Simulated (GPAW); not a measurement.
# Bands of TlBiS₂ along high-symmetry lines

TlBiS₂, trigonal, space group R3̄m (No. 166), with a = 4.104 Å and c = 21.872 Å. The plot shows bands computed with LDA in GPAW (a plane-wave cutoff of 450 eV). Dots are the computed points. Zero is the top of the valence band.

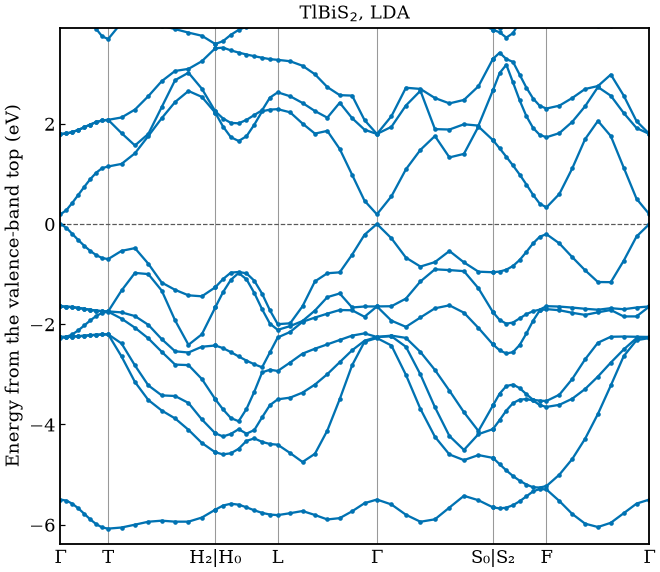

Both band edges lie at Γ on this path. The smallest gap on the path, 0.19 eV, is a vertical one to within 0.01 eV. The uppermost set of filled bands, seven in number, spans 6.1 eV on these lines. The run leaves out spin–orbit coupling, which for Bi and Tl splits and shifts bands noticeably.

```
point  highest filled (eV)  lowest empty (eV)  difference (eV)
    Γ                 0.00               0.19             0.19
    T                −0.70               1.15             1.85
   H₂                −1.26               2.22             3.48
   H₀                −1.26               2.22             3.48
    L                −2.00               2.29             4.29
   S₀                −0.96               1.67             2.64
   S₂                −0.96               1.67             2.64
    F                −0.20               0.33             0.53
```

Wall times in the study that this comes from, which may hold more runs than are used here (GPAW, LDA, TlBiS2, 4 atoms, cutoff 450 eV), all on 4 MPI ranks of Arm Neoverse V1, shared host:

| run | k-mesh | wall time |
| --- | --- | --- |
| SCF | 6×6×6 | 31 s |
| bands | – | 40 s |

Each time is that of one step. Some steps read the files of earlier runs, which need not all be listed here.
